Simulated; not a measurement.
# Angle-resolved view of bilayer H-MoSe2, part 2 of 3

Aim: the bands that angle-resolved photoemission would see on bilayer H-MoSe2, and the vacuum level.

DFT, PBEsol, plane-wave PAW, default files, scalar-relativistic (the session's first sound run).

So far, gap on the k-mesh (eV): step 2 (relaxing the atoms) 0.814.

## 3. Layer-resolved bands, DOS and potential

The main run: bands along the zone's path, each state's share in the top and middle regions, the DOS and the planar potential.

input.yaml

```yaml
crystal:
  lattice:
    - [3.2920018926, -3.0e-10, 0.0]
    - [-1.6460009461, 2.8509572685, 0.0]
    - [0.0, 0.0, 24.6895359994]
  atoms:
    - { symbol: Se, position: [0.6666666667, 0.3333333333, 0.6897728174] }
    - { symbol: Mo, position: [0.0, 0.0, 0.6230448692] }
    - { symbol: Se, position: [0.6666666667, 0.3333333333, 0.5563004081] }
    - { symbol: Se, position: [0.0, 0.0, 0.4435636238] }
    - { symbol: Mo, position: [0.3333333333, 0.6666666667, 0.3769350088] }
    - { symbol: Se, position: [0.0, 0.0, 0.3101214617] }
kpoints:
  mp_grid: { grid: [12, 12, 1] }
scf:
  occupations: { method: fermi_dirac, width: 0.02 }
  n_extra_bands: 8
hamiltonian:
  xc: pbesol
  pseudopotentials: { kind: paw }
output:
  forces: true
  write_potential: true
  volumetric_format: []
  efg: { contact_densities: true }
  dos:
    projected: true
    de: 0.05
    e_range: [-30, 12]
    method: { smearing: { sigma: 0.12, scheme: gaussian } }
  eigenstates:
    kpoints:
      - [0.33333333, 0.33333333, 0.0]
      - [0.31666667, 0.31666667, 0.0]
      - [0.3, 0.3, 0.0]
      - [0.28333333, 0.28333333, 0.0]
      - [0.26666667, 0.26666667, 0.0]
      - [0.25, 0.25, 0.0]
      # [... 40 more points ...]
      - [0.36666667, 0.26666667, 0.0]
      - [0.35, 0.3, 0.0]
    e_range: [-8.0, 6.0]
    unfold:
      supercell_matrix: [[1, 0, 0], [0, 1, 0], [0, 0, 1]]
      layers:
        axis: 3
        edges: [0.148109, 0.410383, 0.410483, 0.589572, 0.589672, 0.851785]
```

On the command line:

```bash
$ dft run input.yaml --threads 4 --pin off --max-ram 10240MiB --backend cpu --events-out ev --progress --plain --runs-dir out
```

Numbers of over 12 decimals in the logs are rounded to 6 here.

What it wrote:

```text
[...]
Mo: output.efg is read without spin–orbit coupling, which moves field gradients at and beside such atoms by some per cent and up to a factor of two; PAW files take it under magnetization.noncollinear and magnetization.spin_orbit
[...]
Crystal: 6 atoms, lattice volume = 231.720 Å³
Basis set: ecut = 420 eV, 4619 PW (Γ), exchange–correlation on 48×48×360 points (8 copies of the dense FFT grid, shifted against one another)
Bands: 54, of which v1, the nominal top of the filled ones, is band 46 counted from 1 (45 counted from 0)
Symmetry: 6 space group operations
[...]
k-points: 19 of 144 (time reversal used)
[...]
SCF iter   1: F=—  HF=-31495.988585 eV  |F-HF|=—  |Δ(HF+E_count)|=         —  Δρ=4.42e-3  dr2=1.35e-1  ethr=1.77e-3  ⟨swp⟩=10.3  Hψ=4266  notcnv=0
[...]
SCF iter   9: F=-31495.982684 eV  HF=-31495.982684 eV  |F-HF|=3.08e-8  |Δ(HF+E_count)|=   4.89e-8  Δρ=2.85e-6  dr2=4.14e-8  ethr=1.09e-10  ⟨swp⟩=16.2  Hψ=7824  notcnv=0
SCF 1 converged in 9 iterations: F = -31495.982684 eV  dr2 = 4.14e-8
[...]
NSCF: frozen V_eff on 48 k-points
[...]
SCF converged after 9 iterations
Free energy (F): -31495.982684 eV
[...]
Internal energy: -31495.982684 eV  (E = F + TS)
E sigma→0 (E₀):  -31495.982684 eV
Fermi energy:    4.669318 eV
[...]
--- Forces (eV/Å), atoms counted from 1 ---
  atom   1  Se    -0.00000000    -0.00000000     0.10005761
  atom   2  Mo     0.00000000     0.00000000     0.10104770
  atom   3  Se    -0.00000000    -0.00000000     0.02486934
  atom   4  Se    -0.00000000    -0.00000000    -0.03002313
  atom   5  Mo     0.00000000     0.00000000    -0.09611081
  atom   6  Se    -0.00000000    -0.00000000    -0.09983100
  max |Σ_I F_I| component: 9.71e-6 eV/Å
--- PAW observables at the nuclei: V_zz in 10²¹ V/m², potentials from the cell's mean, atoms counted from 1 ---
  atom   1  Se V_zz =   -11.499860   η = 0.0000   by run symmetry: allowed
            electrostatic potential = -4705.140042 V   contact ρ = 262403.111469 e/Å³
  atom   2  Mo V_zz =    -7.037357   η = 0.0000   by run symmetry: allowed
            electrostatic potential = -6343.809724 V   contact ρ = 594299.837978 e/Å³
  atom   3  Se V_zz =    -8.435404   η = 0.0000   by run symmetry: allowed
            electrostatic potential = -4705.099271 V   contact ρ = 262405.270717 e/Å³
  atom   4  Se V_zz =    -9.287627   η = 0.0000   by run symmetry: allowed
            electrostatic potential = -4705.196376 V   contact ρ = 262404.344097 e/Å³
  atom   5  Mo V_zz =    -7.159801   η = 0.0000   by run symmetry: allowed
            electrostatic potential = -6343.907613 V   contact ρ = 594299.670577 e/Å³
  atom   6  Se V_zz =   -11.432753   η = 0.0000   by run symmetry: allowed
            electrostatic potential = -4705.245415 V   contact ρ = 262403.092712 e/Å³
--- Band table (eV; the first three rows and the last of 19) ---
  k-point 0: bands = [... 42 lower, 2.4959, 2.5483, 3.2418, 4.2748, 6.4376, 6.4376, 6.6099, 6.6099, ... 4 higher]
  k-point 1: bands = [... 42 lower, 2.5053, 2.8687, 3.2382, 4.0806, 6.2407, 6.3384, 6.4331, 6.4717, ... 4 higher]
  k-point 2: bands = [... 42 lower, 2.4229, 2.8862, 3.1262, 3.5235, 5.7269, 5.9209, 6.0270, 6.1704, ... 4 higher]
  k-point 18: bands = [... 42 lower, 1.4510, 1.6985, 3.5834, 3.7047, 5.0880, 5.1762, 6.1794, 6.1808, ... 4 higher]
```

Run time: 20 s. Hardware: 4 threads of Arm Neoverse V2, shared host; peak memory 0.86 GiB.

The column dr2 measures how far the density is from self-consistency, as an energy; F and HF (Harris–Foulkes) agree once it is small.

This step gave:

```yaml
free_energy: -31495.9827 eV
fermi_energy: 4.669 eV
gap_on_the_k_mesh: 0.8131 eV
zero_of_energy: valence-band maximum
share_of_occupied_states_in_no_projected_shell: 0.0094 of the occupied states in the window
```

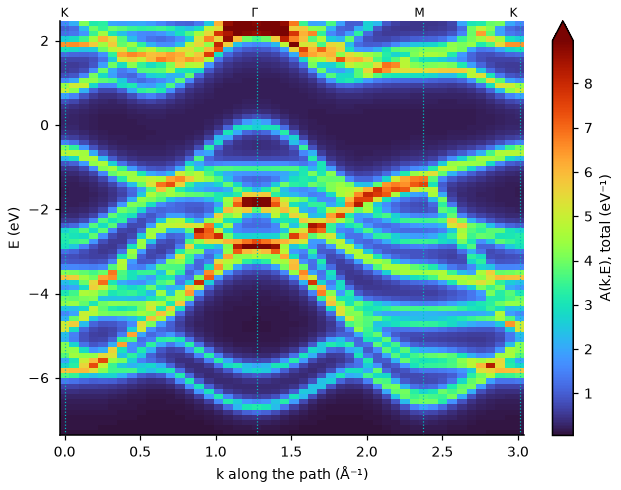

A(k,E), total over k along the path and E. Zero: valence-band maximum.

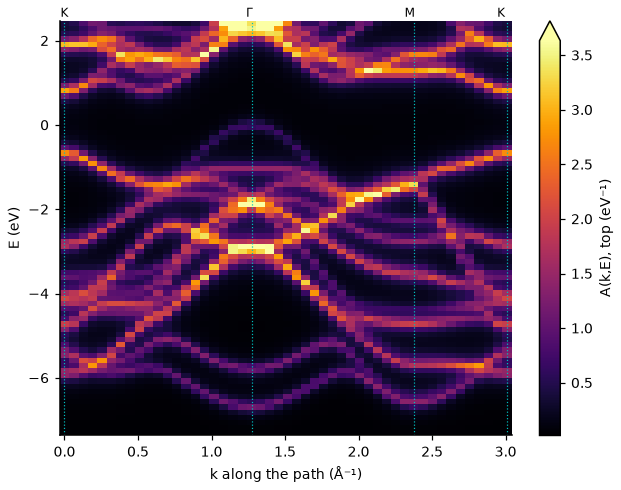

A(k,E), top over k along the path and E. Zero: valence-band maximum.

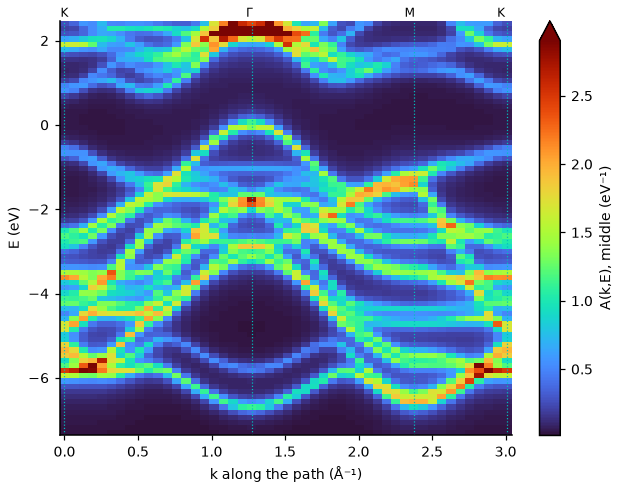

A(k,E), middle over k along the path and E. Zero: valence-band maximum.

Peaks of A(k,E) at the labelled points: for each region the eleven nearest the zero at most, each over 6 % of that point's highest, and the highest may be left out; weight and spread sum the levels within three half widths or 0.3 eV, so near peaks share levels. Peaks of the spectral function, the first 40 of 78 rows:

```csv
point,weight on,E (eV),A (1/eV),weight near the peak,rms spread of levels (eV)
K,total,-4.25,4.32,2,0.099
K,total,-4.07,4.334,2,0.099
K,total,-3.59,6.693,2,0.002
K,total,-2.83,3.829,2,0.124
K,total,-2.59,3.78,2,0.124
K,total,-0.65,4.743,2,0.061
K,total,-0.61,4.746,2,0.061
K,total,0.85,5.458,2,0.044
K,total,1.91,6.53,2,0.001
K,top,-5.41,1.657,0.567,0.071
K,top,-4.77,2.099,0.637,0.022
K,top,-4.23,1.608,0.964,0.094
K,top,-4.07,2.356,0.964,0.094
K,top,-3.59,1.14,0.306,0.001
K,top,-2.83,2.174,0.708,0.063
K,top,-0.69,2.846,0.894,0.014
K,top,0.81,2.898,0.896,0.006
K,top,1.91,3.061,0.947,0.001
K,middle,-4.79,2.032,0.644,0.034
K,middle,-4.25,1.263,0.559,0.099
K,middle,-4.07,1.232,0.559,0.099
K,middle,-3.59,2.45,0.739,0.002
K,middle,-2.83,1.211,0.692,0.123
K,middle,-2.59,1.41,0.692,0.123
K,middle,-0.67,0.55,0.227,0.061
K,middle,0.85,0.594,0.212,0.044
K,middle,1.91,1.625,0.504,0.001
Γ,total,-6.69,3.224,1,0
Γ,total,-5.79,3.258,1,0
Γ,total,-3.15,4.626,3,0.123
Γ,total,-2.87,10.81,5,0.131
Γ,total,-1.79,12.22,5,0.062
Γ,total,-1.03,3.524,1,0
Γ,total,-0.01,3.317,1,0
Γ,total,2.17,8.838,4,0.086
Γ,total,2.33,9.998,6,0.145
Γ,top,-6.69,1.152,0.357,0
Γ,top,-5.79,1.257,0.386,0
Γ,top,-2.91,5.483,1.986,0.096
Γ,top,-1.89,5.163,1.921,0.064
```

The DOS has structure finer than the step of the table below, so its rows give means over 1 eV, whole bins alone (the curve runs from -16.9 to 2.17 eV). Peaks (eV: height): total -13.0: 8.55, -3.5: 8.20, -2.2: 8.00, 1.7: 10.0; Se 4p -5.8: 3.78, -4.2: 4.23, -3.5: 4.95, -2.2: 5.05; Mo 4d -3.5: 2.93, -2.3: 2.87, -1.3: 3.92, 1.7: 6.34; Se 4s -13.0: 7.26; Mo 5s -14.5: 0.419, -14.1: 0.357, -13.7: 0.276, -4.2: 0.258.

* holds the states left over by the projection beside any projected weight of its own. Table of DOS by E, zero at the valence-band maximum; means over each step; values in states/eV/cell:

```csv
E (eV),total,Se 4p,Mo 4d,Se 4s,Mo 5s,Mo 5p*
-16,2.5e-5,0,0,1.5e-5,9.4e-6,0
-15,0.580,0.0153,0.00540,0.375,0.183,0.00193
-14,2.34,0.0974,0.0928,1.86,0.270,0.0204
-13,5.08,0.113,0.539,4.30,0.0882,0.0331
-12,0.00121,6.0e-6,1.8e-4,0.00102,5.5e-7,1.8e-6
-11,0,0,0,0,0,0
-10,0,0,0,0,0,0
-9,0,0,0,0,0,0
-8,0,0,0,0,0,0
-7,0.179,0.124,0.0345,0.00530,0.0126,0.00195
-6,3.94,2.65,1.00,0.0699,0.166,0.0485
-5,3.81,2.48,1.04,0.138,0.0993,0.0590
-4,5.55,3.39,1.72,0.226,0.128,0.0880
-3,4.58,2.60,1.81,0.0767,0.0231,0.0709
-2,5.76,3.58,1.92,0.110,0.0297,0.116
-1,4.05,1.53,2.36,0.0508,0.0327,0.0751
0,0.131,0.0575,0.0633,0.00758,0.00138,0.00169
1,3.65,0.971,2.50,0.0501,0.0465,0.0873
```

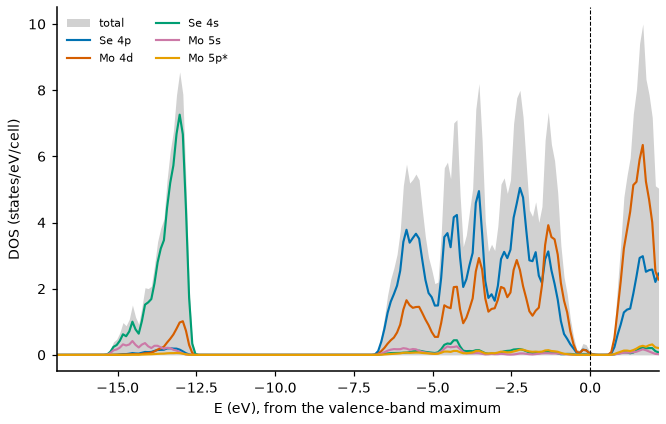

DOS against E.

This run's widths, added to any smearing of the DOS itself: Gaussian 0.15 eV, Lorentzian 0.2 eV plus 0.08 an eV of depth. Intensity against binding energy, zero at the valence-band maximum; values in % of the maximum within 13 eV:

```csv
binding energy (eV),21.2 eV,40.8 eV,1486.7 eV,8047.8 eV,9251.7 eV
0.0,7.40,7.09,7.67,2.92,2.64
2.5,94.2,78.8,93.1,33.8,30.0
5.0,54.7,40.9,57.6,24.7,22.3
7.5,5.18,3.99,6.53,3.87,3.64
10.0,1.11,1.53,4.72,5.52,5.47
12.5,-,8.94,43.4,60.6,60.6
15.0,-,3.22,19.8,28.1,28.1
```

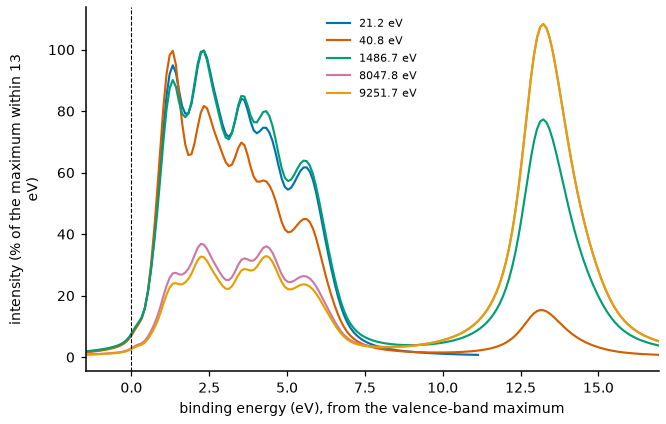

Intensity against binding energy.

Maxima picked by a test of local sharpness, so broad peaks and shoulders can be missing; peaks within 0.45 eV of a curve's cut are left out. Valence peaks, by row:

```csv
photon energy (eV),binding energy (eV),height (% of the maximum within 13 eV),main shell,its share (%)
21.2,5.606,61.87,Se 4p,64.05
21.2,4.306,74.8,Se 4p,61.18
21.2,3.556,84.36,Se 4p,55.28
21.2,2.306,100,Se 4p,56.8
21.2,1.356,94.99,Mo 4d,59.83
40.8,13.16,15.37,Mo 4d,58.79
40.8,5.606,45.03,Mo 4d,77.01
40.8,4.256,57.52,Mo 4d,78.63
40.8,3.556,69.95,Mo 4d,83.08
40.8,2.356,81.91,Mo 4d,82.04
40.8,1.306,100,Mo 4d,90.46
1487,13.21,77.37,Se 4s,90.97
1487,5.556,64.04,Se 4p,64.89
1487,4.306,80.19,Se 4p,59.83
1487,3.556,85.34,Se 4p,58.2
1487,2.306,100,Se 4p,59.6
1487,1.356,90.2,Mo 4d,52.21
8048,13.21,108.4,Se 4s,97.82
8048,5.556,26.4,Se 4p,69.04
8048,4.306,36.07,Se 4p,58.34
8048,3.606,32.17,Se 4p,68.51
8048,2.256,36.96,Se 4p,71.29
8048,1.406,27.53,Se 4p,65.39
9252,13.21,108.4,Se 4s,97.99
9252,5.556,23.71,Se 4p,67.4
9252,4.356,32.91,Se 4p,55.92
9252,3.656,28.7,Se 4p,66.84
9252,2.256,32.82,Se 4p,70.41
9252,1.406,24.17,Se 4p,65.3
```

From the valence-band maximum. The planar mean, electrostatic potential by z:

```csv
z (Å),"planar mean, electrostatic potential (eV)"
0,4.78
2,4.79
4,4.81
6,4.44
8,-5.60
10,-7.87
12,2.08
14,-5.65
16,-9.11
18,1.57
20,4.73
22,4.75
24,4.77
```

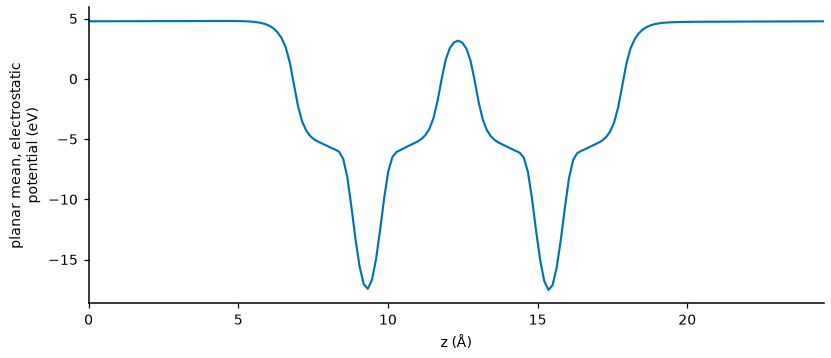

Planar mean, electrostatic potential against z.

Shapes are the site's partial DOS without matrix elements, which overweights lines from ligand s bands. Table of intensity by emission energy less the core level's binding energy, zero at the valence-band maximum; read off at these points; values in % of the unpolarised maximum:

```csv
emission energy less the core level's binding energy (eV),Se K-beta valence,"Se K-beta valence, E along x","Se K-beta valence, E along y","Se K-beta valence, E along z",Se L3-N1,Mo L-beta2
-16.0,2.85,2.82,2.82,2.90,18.3,3.33
-15.0,3.75,3.73,3.73,3.79,39.4,5.30
-14.0,4.85,4.82,4.82,4.89,79.1,8.88
-13.0,5.57,5.52,5.52,5.67,95.7,11.3
-12.0,6.05,6.00,6.00,6.15,46.1,8.77
-11.0,7.18,7.16,7.16,7.23,19.8,6.83
-10.0,9.48,9.50,9.50,9.45,10.6,6.96
-9.0,13.8,13.9,13.9,13.6,6.67,8.83
-8.0,22.3,22.6,22.6,21.6,4.89,13.4
-7.0,39.8,40.8,40.8,37.8,4.55,24.6
-6.0,66.8,68.6,68.6,63.3,5.95,46.0
-5.0,86.9,85.7,85.7,89.2,8.44,64.6
-4.0,97.8,94.8,94.8,104,9.56,82.7
-3.3,100.0,97.4,97.4,105,7.12,92.6
-3.1,100.0,97.0,97.0,106,6.76,94.6
-3.0,99.9,96.6,96.6,106,6.67,95.5
-2.4,97.6,91.8,91.8,109,6.65,99.5
-2.0,92.1,85.2,85.2,106,6.04,99.9
-1.0,63.4,57.7,57.7,74.9,3.77,85.1
0.0,34.0,30.9,30.9,40.1,1.90,39.9
1.0,18.7,17.2,17.2,21.8,1.11,18.4
```

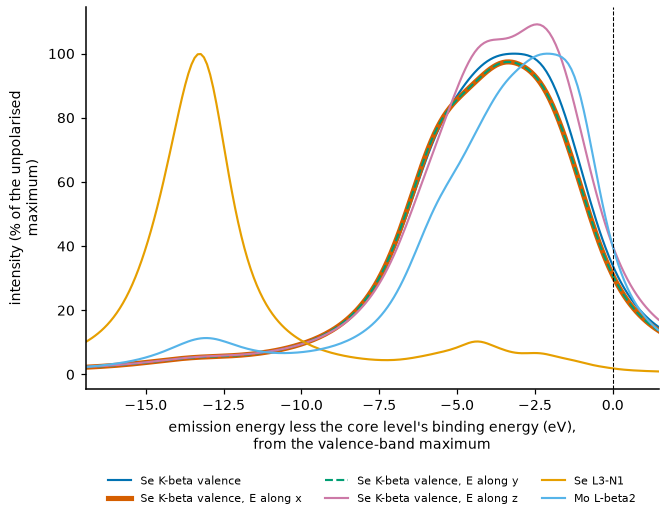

Intensity against emission energy less the core level's binding energy.

Recipe: projected DOS times atomic cross section and asymmetry factor (linear light, 30° from the polarisation), occupied states only, Fermi edge at 20 K, a Lorentzian width of 0.2 eV growing by 0.08 eV per eV of binding energy, and a resolution of 0.15 eV. Each atom is damped by exp[−depth/(λ cos θ)], θ = 45° from the normal, λ from the universal curve. Curves are cut 10 eV under the photon energy, above any shell that the free atom's threshold puts out of reach, or at the lower edge of the window: 11.2 eV at 21.2 eV, 17 eV at 40.8 eV, 17 eV at 1486.7 eV, 17 eV at 8047.8 eV and 17 eV at 9251.7 eV. A star in tables and legends marks shells that hold the states left over by the projection (0.9 % of the filled ones), a stand-in for orbitals that the files don't project on. Matrix elements of the solid and inelastic losses aren't modelled, nor non-dipole terms, which matter above 3 keV.

How the area divides among the shells (%):

```csv
shell,21.2 eV,40.8 eV,1486.7 eV,8047.8 eV,9251.7 eV
Se 4s,0.0,4.0,30.7,67.0,70.0
Se 4p,55.0,15.2,40.7,25.9,23.7
Mo 5s,0.0,0.2,0.9,2.2,2.3
Mo 4d,44.9,80.6,27.6,4.7,3.8
```

Regions along c: top from 14.6 to 21.0 Å, middle from 10.1 to 14.6 Å.

States with weight above 0.08 nearest the zero at K of the zone, within the window kept, -6.7 to 2.5 eV (levels that the program groups as degenerate share a row):

```csv
E (eV),"weight, total","weight, top","weight, middle"
-3.58,1.00,0.02,0.45
-3.57,1.00,0.29,0.29
-2.82,1.00,0.66,0.31
-2.58,1.00,0.05,0.39
-0.69,1.00,0.88,0.12
-0.57,1.00,0.01,0.11
0.81,1.00,0.89,0.11
0.90,1.00,0.01,0.11
1.91,1.00,0.72,0.27
1.91,1.00,0.23,0.23
```

States with weight above 0.08 nearest the zero at Γ of the zone, within the window kept, -6.7 to 2.5 eV (levels that the program groups as degenerate share a row):

```csv
E (eV),"weight, total","weight, top","weight, middle"
-3.17,1.00,0.31,0.40
-2.90,2.00,1.65,0.33
-2.81,2.00,0.03,0.33
-1.88,2.00,1.46,0.49
-1.78,2.00,0.05,0.48
-1.73,1.00,0.41,0.19
-1.03,1.00,0.41,0.17
0.00,1.00,0.21,0.52
2.16,2.00,0.67,1.02
2.33,2.00,0.88,0.51
```

States with weight above 0.08 nearest the zero at M of the zone, within the window kept, -6.7 to 2.5 eV (levels that the program groups as degenerate share a row):

```csv
E (eV),"weight, total","weight, top","weight, middle"
-2.75,1.00,0.42,0.38
-2.28,1.00,0.26,0.33
-1.46,1.00,0.40,0.40
-1.43,1.00,0.68,0.18
-1.29,1.00,0.10,0.26
-1.20,1.00,0.20,0.40
1.26,1.00,0.89,0.06
1.37,1.00,0.05,0.06
1.65,1.00,0.76,0.14
1.83,1.00,0.10,0.12
```

The largest force component on a free atom is 0.101 eV/Å. The relaxation held a dispersion term that this run leaves out, so the two needn't agree; the term doesn't enter the levels.

(Part 2 of 3 ends here.)

[Logs are printed without paths, hosts, clocks, repeated set-up lines and the standing remarks that a program may print on its own settings, such as how far it seeks lower states.]

[Hosts, paths, dates, database ids (printed as entryN), source tags and the programs' standing remarks are cut or masked in the printed files.]

[Maps of the electrostatic potential energy from the program leave out the sawtooth potential of an applied field or a dipole correction, so their vacuum need not be flat; work functions include it.]
